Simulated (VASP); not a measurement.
Geometry relaxation of TiBr$_{3}$ (part 1 of 5)

- system: TiBr$_{3}$ (8 atoms in the cell)
- method: Kohn-Sham DFT of a periodic cell, PBEsol, DFT+U, VASP PAW PBE potentials, recommended, spin-polarised (VASP 6.6.1)

The structure derives from an entry of the Crystallography Open Database. It belongs to a series of runs on one base structure; here: atoms moved at random by about 0.02 A.

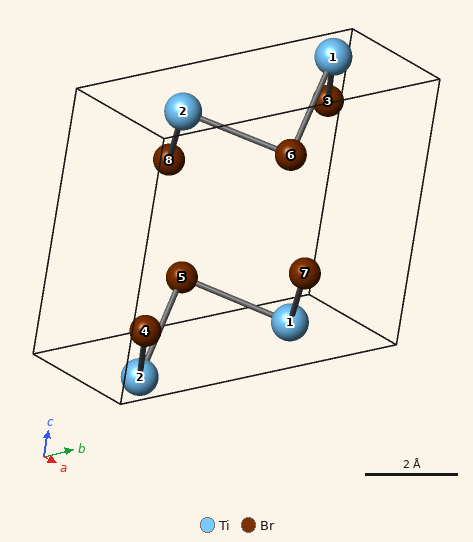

The input geometry (ball-and-stick view of the cell of the calculation, seen slightly off an axis; atoms are numbered from 1 in the order of the input). Near neighbours in the crystal (not all of them lie inside the picture): Ti has 6 Br at 2.55 to 2.65 Å; Br has 2 Ti at 2.55 to 2.65 Å.

**INCAR**
```
SYSTEM = TiBr3
PREC     = Accurate       ! precision mode
ENCUT    = 520            ! plane-wave cutoff, eV
EDIFF    = 1E-6           ! SCF threshold, eV
ISMEAR   = 0              ! smearing method
SIGMA    = 0.05           ! smearing width, eV
LREAL    = .False.        ! projectors in reciprocal space
LASPH    = .True.         ! aspherical terms in the spheres
NELM     = 150            ! most SCF steps
ALGO     = Normal         ! electronic algorithm
ISIF     = 3              ! what is computed and relaxed
LWAVE    = .False.        ! write WAVECAR
LCHARG   = .False.        ! write CHGCAR
ISPIN    = 2              ! spin polarisation
MAGMOM   = 1 -1 0 0 0 0 0 0 ! initial moments
LORBIT   = 11             ! projections on sites
LMAXMIX  = 4              ! l up to which the mixer works
LDAU     = .True.         ! DFT+U
LDAUTYPE = 2            
LDAUL    = 2 -1           ! shell
LDAUU    = 3 0            ! U, eV
LDAUJ    = 0 0          
LDAUPRINT= 1            
GGA      = PS             ! functional
IBRION   = 2              ! ionic algorithm
NSW      = 70             ! ionic steps
EDIFFG   = -0.02          ! ionic threshold
ISYM     = 0
```

**KPOINTS**
```
regular mesh
0
Gamma
  4 4 4
  0 0 0
```

**POSCAR**
```
TiBr3
1.0
    6.4240002500      0.0000000000      0.0000000000
    3.2073201300      5.5822002200      0.0000000000
    3.1936001200      1.8587400700      6.2213902400
Ti Br
2 6
Direct
    0.3385500000      0.8238770000      0.9983120000
    0.6642190000      0.1758600000     -0.0004440000
    0.0805440000      0.9233340000      0.7612790000
    0.9204870000      0.0772360000      0.2439890000
    0.2629930000      0.4173370000      0.2449380000
    0.7369300000      0.5809660000      0.7590270000
    0.5734140000      0.7654270000      0.2404250000
    0.4247440000      0.2387540000      0.7586730000
```

Hardware: 1 thread of Intel Xeon (Sapphire Rapids), 128 GiB of memory available, shared host.

Launched with:
```bash
cat potpaw_PBE.64/Ti_sv/POTCAR potpaw_PBE.64/Br/POTCAR > POTCAR
mpirun -np 1 vasp_std > vasp.out
```

**OSZICAR**
```
N       E                     dE             d eps       ncg     rms          rms(c)
DAV:   1     0.721634822380E+03    0.72163E+03   -0.30270E+04  5744   0.159E+03
DAV:   2     0.586432184290E+02   -0.66299E+03   -0.64839E+03  6818   0.414E+02
DAV:   3    -0.315912927609E+02   -0.90235E+02   -0.89180E+02  8316   0.143E+02
DAV:   4    -0.381777938403E+02   -0.65865E+01   -0.65448E+01  8737   0.351E+01
DAV:   5    -0.386253980212E+02   -0.44760E+00   -0.44733E+00  7805   0.669E+00    0.169E+01
DAV:   6    -0.331966688328E+02    0.54287E+01   -0.38014E+01  8422   0.390E+01    0.985E+00
DAV:   7    -0.337475609842E+02   -0.55089E+00   -0.71167E+00  7328   0.145E+01    0.519E+00
DAV:   8    -0.340069838601E+02   -0.25942E+00   -0.16444E+00  6848   0.582E+00    0.288E+00
DAV:   9    -0.341716970132E+02   -0.16471E+00   -0.25562E-01  6635   0.381E+00    0.116E+00
DAV:  10    -0.341978535824E+02   -0.26157E-01   -0.73226E-02  7741   0.161E+00    0.439E-01
DAV:  11    -0.342075621587E+02   -0.97086E-02   -0.11914E-02  8182   0.609E-01    0.289E-01
DAV:  12    -0.342079063837E+02   -0.34422E-03   -0.11927E-03  7131   0.201E-01    0.104E-01
DAV:  13    -0.342079481654E+02   -0.41782E-04   -0.23898E-04  7864   0.981E-02    0.382E-02
DAV:  14    -0.342079802221E+02   -0.32057E-04   -0.85183E-05  7080   0.529E-02    0.141E-02
DAV:  15    -0.342079869635E+02   -0.67414E-05   -0.23882E-05  7963   0.242E-02    0.879E-03
DAV:  16    -0.342079896311E+02   -0.26675E-05   -0.92682E-06  4520   0.114E-02    0.617E-03
DAV:  17    -0.342079910302E+02   -0.13992E-05   -0.47216E-06  4306   0.745E-03    0.568E-03
DAV:  18    -0.342079932145E+02   -0.21843E-05   -0.16694E-05  4321   0.119E-02    0.543E-03
DAV:  19    -0.342079953956E+02   -0.21810E-05   -0.20506E-05  5146   0.130E-02    0.529E-03
DAV:  20    -0.342079976629E+02   -0.22673E-05   -0.25034E-05  5017   0.139E-02    0.517E-03
DAV:  21    -0.342080035594E+02   -0.58966E-05   -0.20261E-04  6673   0.402E-02    0.529E-03
DAV:  22    -0.342080075180E+02   -0.39586E-05   -0.76892E-05  7240   0.246E-02    0.499E-03
DAV:  23    -0.342080135965E+02   -0.60785E-05   -0.26937E-04  6641   0.441E-02    0.563E-03
DAV:  24    -0.342080216992E+02   -0.81027E-05   -0.59634E-04  7168   0.672E-02    0.618E-03
DAV:  25    -0.342080224960E+02   -0.79676E-06   -0.19766E-05  5955   0.242E-02    0.565E-03
DAV:  26    -0.342080250436E+02   -0.25476E-05   -0.54923E-05  5184   0.222E-02    0.595E-03
DAV:  27    -0.342080260699E+02   -0.10263E-05   -0.78371E-06  5126   0.883E-03    0.627E-03
DAV:  28    -0.342080233802E+02    0.26898E-05   -0.45775E-05  4960   0.227E-02    0.719E-03
DAV:  29    -0.342080082554E+02    0.15125E-04   -0.10710E-03  6640   0.912E-02    0.589E-03
DAV:  30    -0.342079997996E+02    0.84559E-05   -0.56337E-04  7264   0.605E-02    0.201E-02
DAV:  31    -0.342080067945E+02   -0.69950E-05   -0.23623E-04  7154   0.544E-02    0.148E-02
DAV:  32    -0.342080124588E+02   -0.56643E-05   -0.24307E-04  7120   0.455E-02    0.136E-02
DAV:  33    -0.342080202775E+02   -0.78187E-05   -0.54337E-04  7210   0.647E-02    0.110E-02
DAV:  34    -0.342080253312E+02   -0.50537E-05   -0.95726E-05  7360   0.269E-02    0.104E-02
DAV:  35    -0.342080278612E+02   -0.25300E-05   -0.39937E-05  5481   0.161E-02    0.980E-03
DAV:  36    -0.342080296019E+02   -0.17407E-05   -0.22505E-05  5400   0.124E-02    0.944E-03
DAV:  37    -0.342080319124E+02   -0.23105E-05   -0.55203E-05  5624   0.200E-02    0.885E-03
DAV:  38    -0.342080328239E+02   -0.91150E-06   -0.52788E-06  4920   0.773E-03
   1 F= -.34208033E+02 E0= -.34208033E+02  d E =-.342080E+02  mag=     0.0000
       N       E                     dE             d eps       ncg     rms          rms(c)
DAV:   1    -0.342625198317E+02   -0.54488E-01   -0.60448E+00  6603   0.205E+01    0.176E+00
DAV:   2    -0.342645706508E+02   -0.20508E-02   -0.65049E-01  5624   0.490E+00    0.946E-01
DAV:   3    -0.342421239235E+02    0.22447E-01   -0.47344E-02  7536   0.138E+00    0.478E-01
DAV:   4    -0.342366116519E+02    0.55123E-02   -0.16742E-02  6664   0.807E-01    0.172E-01
DAV:   5    -0.342370913991E+02   -0.47975E-03   -0.28672E-03  6850   0.327E-01    0.103E-01
DAV:   6    -0.342370888517E+02    0.25474E-05   -0.26218E-04  8776   0.911E-02    0.655E-02
DAV:   7    -0.342371031101E+02   -0.14258E-04   -0.45035E-04  7122   0.879E-02    0.307E-02
DAV:   8    -0.342371179541E+02   -0.14844E-04   -0.68304E-05  7193   0.394E-02    0.237E-02
DAV:   9    -0.342371331104E+02   -0.15156E-04   -0.98446E-05  7554   0.348E-02    0.194E-02
DAV:  10    -0.342371542753E+02   -0.21165E-04   -0.14989E-04  7344   0.366E-02    0.187E-02
DAV:  11    -0.342371696501E+02   -0.15375E-04   -0.10066E-04  7164   0.276E-02    0.170E-02
DAV:  12    -0.342372157024E+02   -0.46052E-04   -0.11027E-03  6921   0.919E-02    0.151E-02
DAV:  13    -0.342372683973E+02   -0.52695E-04   -0.20088E-03  7337   0.123E-01    0.138E-02
DAV:  14    -0.342373141786E+02   -0.45781E-04   -0.21710E-03  7376   0.124E-01    0.110E-02
DAV:  15    -0.342373562248E+02   -0.42046E-04   -0.42455E-03  6840   0.172E-01    0.115E-02
DAV:  16    -0.342373833093E+02   -0.27084E-04   -0.40817E-03  7377   0.169E-01    0.114E-02
DAV:  17    -0.342374003248E+02   -0.17016E-04   -0.92295E-05  7540   0.513E-02    0.965E-03
DAV:  18    -0.342374005502E+02   -0.22532E-06   -0.22223E-06  4936   0.795E-03
   2 F= -.34237401E+02 E0= -.34237401E+02  d E =-.293677E-01  mag=     0.0000
       N       E                     dE             d eps       ncg     rms          rms(c)
DAV:   1    -0.342380429172E+02   -0.64259E-03   -0.80682E-02  6610   0.237E+00    0.201E-01
DAV:   2    -0.342380610726E+02   -0.18155E-04   -0.85543E-03  5624   0.565E-01    0.108E-01
DAV:   3    -0.342377561485E+02    0.30492E-03   -0.61895E-04  7368   0.158E-01    0.526E-02
DAV:   4    -0.342376907131E+02    0.65435E-04   -0.21525E-04  6672   0.887E-02    0.197E-02
DAV:   5    -0.342376967050E+02   -0.59918E-05   -0.35549E-05  7117   0.359E-02    0.121E-02
DAV:   6    -0.342376968592E+02   -0.15419E-06   -0.40102E-06  4369   0.104E-02
   3 F= -.34237697E+02 E0= -.34237697E+02  d E =-.296640E-01  mag=     0.0000
       N       E                     dE             d eps       ncg     rms          rms(c)
DAV:   1    -0.342694192009E+02   -0.31722E-01   -0.12658E+00  6082   0.909E+00    0.123E+00
DAV:   2    -0.342503176923E+02    0.19102E-01   -0.15416E-01  7076   0.294E+00    0.569E-01
DAV:   3    -0.342446565047E+02    0.56612E-02   -0.19935E-02  6889   0.694E-01    0.244E-01
DAV:   4    -0.342441442415E+02    0.51226E-03   -0.57489E-03  8387   0.313E-01    0.165E-01
DAV:   5    -0.342443641107E+02   -0.21987E-03   -0.52909E-04  8526   0.115E-01    0.105E-01
DAV:   6    -0.342444775290E+02   -0.11342E-03   -0.24110E-04  8701   0.613E-02    0.540E-02
DAV:   7    -0.342445223392E+02   -0.44810E-04   -0.15821E-04  9305   0.444E-02    0.135E-02
DAV:   8    -0.342445242629E+02   -0.19237E-05   -0.10767E-05  7317   0.173E-02    0.826E-03
DAV:   9    -0.342445245904E+02   -0.32749E-06   -0.33504E-06  4320   0.840E-03
   4 F= -.34244525E+02 E0= -.34244525E+02  d E =-.682773E-02  mag=     0.0000
       N       E                     dE             d eps       ncg     rms          rms(c)
DAV:   1    -0.343361840763E+02   -0.91660E-01   -0.43910E+00  6091   0.169E+01    0.232E+00
DAV:   2    -0.342697527932E+02    0.66431E-01   -0.53955E-01  7071   0.553E+00    0.106E+00
DAV:   3    -0.342501469079E+02    0.19606E-01   -0.68432E-02  6905   0.130E+00    0.468E-01
DAV:   4    -0.342481209473E+02    0.20260E-02   -0.20598E-02  8205   0.612E-01    0.315E-01
DAV:   5    -0.342489146926E+02   -0.79375E-03   -0.20898E-03  8675   0.228E-01    0.200E-01
DAV:   6    -0.342493128789E+02   -0.39819E-03   -0.77947E-04  8689   0.115E-01    0.103E-01
DAV:   7    -0.342494829520E+02   -0.17007E-03   -0.56558E-04  9321   0.839E-02    0.240E-02
DAV:   8    -0.342494890429E+02   -0.60908E-05   -0.32920E-05  7640   0.317E-02    0.141E-02
DAV:   9    -0.342494893821E+02   -0.33927E-06   -0.44747E-06  5896   0.121E-02
   5 F= -.34249489E+02 E0= -.34249489E+02  d E =-.117925E-01  mag=    -0.0000
       N       E                     dE             d eps       ncg     rms          rms(c)
DAV:   1    -0.342525886570E+02   -0.30996E-02   -0.45547E-01  6120   0.407E+00    0.439E-01
DAV:   2    -0.342542155973E+02   -0.16269E-02   -0.32045E-02  5862   0.104E+00    0.200E-01
DAV:   3    -0.342541212550E+02    0.94342E-04   -0.13233E-03  8392   0.207E-01    0.123E-01
DAV:   4    -0.342539926709E+02    0.12858E-03   -0.39248E-04  7885   0.947E-02    0.649E-02
DAV:   5    -0.342540068862E+02   -0.14215E-04   -0.78636E-05  9081   0.415E-02    0.284E-02
DAV:   6    -0.342540083586E+02   -0.14724E-05   -0.74282E-06  6698   0.136E-02    0.188E-02
DAV:   7    -0.342540097591E+02   -0.14005E-05   -0.10048E-05  6480   0.118E-02    0.787E-03
DAV:   8    -0.342540101483E+02   -0.38924E-06   -0.29348E-06  4287   0.653E-03
   6 F= -.34254010E+02 E0= -.34254010E+02  d E =-.452077E-02  mag=    -0.0000
       N       E                     dE             d eps       ncg     rms          rms(c)
DAV:   1    -0.342481266425E+02    0.58831E-02   -0.36174E+00  6120   0.115E+01    0.126E+00
DAV:   2    -0.342610999188E+02   -0.12973E-01   -0.25521E-01  5716   0.294E+00    0.569E-01
DAV:   3    -0.342603511400E+02    0.74878E-03   -0.10817E-02  8424   0.596E-01    0.351E-01
DAV:   4    -0.342592997631E+02    0.10514E-02   -0.31810E-03  7833   0.268E-01    0.187E-01
DAV:   5    -0.342594221475E+02   -0.12238E-03   -0.64944E-04  8922   0.117E-01    0.818E-02
DAV:   6    -0.342594384806E+02   -0.16333E-04   -0.65264E-05  7594   0.401E-02    0.552E-02
DAV:   7    -0.342594576745E+02   -0.19194E-04   -0.10128E-04  9208   0.355E-02    0.247E-02
DAV:   8    -0.342594635275E+02   -0.58529E-05   -0.29816E-05  7715   0.180E-02    0.151E-02
DAV:   9    -0.342594681462E+02   -0.46187E-05   -0.24648E-05  4912   0.154E-02    0.115E-02
DAV:  10    -0.342594758898E+02   -0.77436E-05   -0.73757E-05  6800   0.248E-02    0.982E-03
DAV:  11    -0.342594807268E+02   -0.48370E-05   -0.32065E-05  5713   0.155E-02    0.934E-03
DAV:  12    -0.342594996264E+02   -0.18900E-04   -0.71415E-04  6760   0.763E-02    0.864E-03
DAV:  13    -0.342595172004E+02   -0.17574E-04   -0.10550E-03  7232   0.935E-02    0.758E-03
DAV:  14    -0.342595299938E+02   -0.12793E-04   -0.96558E-04  7296   0.862E-02    0.627E-03
DAV:  15    -0.342595382769E+02   -0.82830E-05   -0.44983E-04  7376   0.555E-02    0.397E-03
DAV:  16    -0.342595416279E+02   -0.33510E-05   -0.45059E-04  6704   0.558E-02    0.305E-03
DAV:  17    -0.342595440174E+02   -0.23895E-05   -0.95516E-05  7456   0.267E-02    0.214E-03
DAV:  18    -0.342595445373E+02   -0.51991E-06   -0.27718E-06  4764   0.947E-03
   7 F= -.34259545E+02 E0= -.34259545E+02  d E =-.100552E-01  mag=     0.0000
       N       E                     dE             d eps       ncg     rms          rms(c)
DAV:   1    -0.342693220771E+02   -0.97781E-02   -0.65648E-01  6120   0.630E+00    0.784E-01
DAV:   2    -0.342647478932E+02    0.45742E-02   -0.71662E-02  6809   0.190E+00    0.356E-01
DAV:   3    -0.342629841829E+02    0.17637E-02   -0.60145E-03  7222   0.421E-01    0.178E-01
DAV:   4    -0.342626101896E+02    0.37399E-03   -0.22018E-03  8202   0.203E-01    0.104E-01
DAV:   5    -0.342626953188E+02   -0.85129E-04   -0.28353E-04  8876   0.844E-02    0.595E-02
DAV:   6    -0.342627268592E+02   -0.31540E-04   -0.70575E-05  8761   0.355E-02    0.326E-02
DAV:   7    -0.342627410326E+02   -0.14173E-04   -0.57449E-05  9560   0.267E-02    0.114E-02
DAV:   8    -0.342627429918E+02   -0.19592E-05   -0.86557E-06  5912   0.126E-02    0.721E-03
DAV:   9    -0.342627445864E+02   -0.15946E-05   -0.93856E-06  4424   0.107E-02    0.529E-03
DAV:  10    -0.342627466065E+02   -0.20201E-05   -0.17771E-05  4698   0.126E-02    0.458E-03
DAV:  11    -0.342627482281E+02   -0.16216E-05   -0.13671E-05  4602   0.102E-02    0.442E-03
DAV:  12    -0.342627516397E+02   -0.34116E-05   -0.77769E-05  6833   0.241E-02    0.418E-03
DAV:  13    -0.342627568563E+02   -0.52166E-05   -0.33951E-04  6664   0.521E-02    0.358E-03
DAV:  14    -0.342627610924E+02   -0.42361E-05   -0.73433E-04  7216   0.770E-02    0.273E-03
DAV:  15    -0.342627643902E+02   -0.32978E-05   -0.14132E-04  7496   0.325E-02    0.164E-03
DAV:  16    -0.342627649708E+02   -0.58068E-06   -0.59295E-06  4766   0.126E-02
   8 F= -.34262765E+02 E0= -.34262765E+02  d E =-.322043E-02  mag=    -0.0000
       N       E                     dE             d eps       ncg     rms          rms(c)
DAV:   1    -0.343085569815E+02   -0.45793E-01   -0.41815E+00  6120   0.159E+01    0.200E+00
DAV:   2    -0.342794687266E+02    0.29088E-01   -0.45897E-01  6809   0.486E+00    0.898E-01
DAV:   3    -0.342682582428E+02    0.11210E-01   -0.38040E-02  7245   0.107E+00    0.458E-01
DAV:   4    -0.342657170344E+02    0.25412E-02   -0.14517E-02  8228   0.525E-01    0.270E-01
DAV:   5    -0.342662782432E+02   -0.56121E-03   -0.17883E-03  8698   0.216E-01    0.155E-01
DAV:   6    -0.342664982999E+02   -0.22006E-03   -0.47107E-04  8769   0.900E-02    0.839E-02
DAV:   7    -0.342666009311E+02   -0.10263E-03   -0.35205E-04  9688   0.663E-02    0.285E-02
DAV:   8    -0.342666167761E+02   -0.15845E-04   -0.59792E-05  8448   0.318E-02    0.187E-02
DAV:   9    -0.342666284506E+02   -0.11674E-04   -0.66181E-05  7136   0.273E-02    0.136E-02
DAV:  10    -0.342666423911E+02   -0.13940E-04   -0.12183E-04  7200   0.321E-02    0.120E-02
DAV:  11    -0.342666505231E+02   -0.81321E-05   -0.48658E-05  6526   0.181E-02    0.117E-02
DAV:  12    -0.342666780147E+02   -0.27492E-04   -0.75682E-04  6664   0.758E-02    0.119E-02
DAV:  13    -0.342666918612E+02   -0.13846E-04   -0.17894E-04  7416   0.388E-02    0.110E-02
DAV:  14    -0.342667322306E+02   -0.40369E-04   -0.68450E-03  6648   0.236E-01    0.123E-02
DAV:  15    -0.342667605438E+02   -0.28313E-04   -0.32281E-03  7328   0.163E-01    0.812E-03
DAV:  16    -0.342667771374E+02   -0.16594E-04   -0.16816E-04  7678   0.437E-02    0.481E-03
DAV:  17    -0.342667799035E+02   -0.27661E-05   -0.34637E-04  6680   0.526E-02    0.374E-03
DAV:  18    -0.342667812095E+02   -0.13060E-05   -0.32908E-04  7496   0.518E-02    0.228E-03
DAV:  19    -0.342667825228E+02   -0.13133E-05   -0.16235E-05  5576   0.139E-02    0.902E-04
DAV:  20    -0.342667826944E+02   -0.17158E-06   -0.35043E-06  4313   0.793E-03
   9 F= -.34266783E+02 E0= -.34266783E+02  d E =-.723816E-02  mag=    -0.0000
       N       E                     dE             d eps       ncg     rms          rms(c)
DAV:   1    -0.342684972733E+02   -0.17148E-02   -0.16210E-01  6120   0.313E+00    0.388E-01
DAV:   2    -0.342673834406E+02    0.11138E-02   -0.17612E-02  6755   0.939E-01    0.176E-01
DAV:   3    -0.342669536937E+02    0.42975E-03   -0.14853E-03  7275   0.209E-01    0.878E-02
DAV:   4    -0.342668617380E+02    0.91956E-04   -0.53504E-04  8161   0.995E-02    0.508E-02
DAV:   5    -0.342668815221E+02   -0.19784E-04   -0.69644E-05  8861   0.416E-02    0.291E-02
DAV:   6    -0.342668882118E+02   -0.66897E-05   -0.17551E-05  7632   0.174E-02    0.160E-02
DAV:   7    -0.342668907544E+02   -0.25426E-05   -0.14623E-05  8432   0.136E-02    0.578E-03
DAV:   8    -0.342668911071E+02   -0.35269E-06   -0.23211E-06  4344   0.672E-03
  10 F= -.34266891E+02 E0= -.34266891E+02  d E =-.734657E-02  mag=    -0.0000
```

Cost: the PBEsol+U cell relaxation behind this (8 atoms in its input) took 2.4 h on one MPI rank of Intel Xeon Platinum 8488C (Sapphire Rapids). The machine was shared with other jobs, which can slow a run.
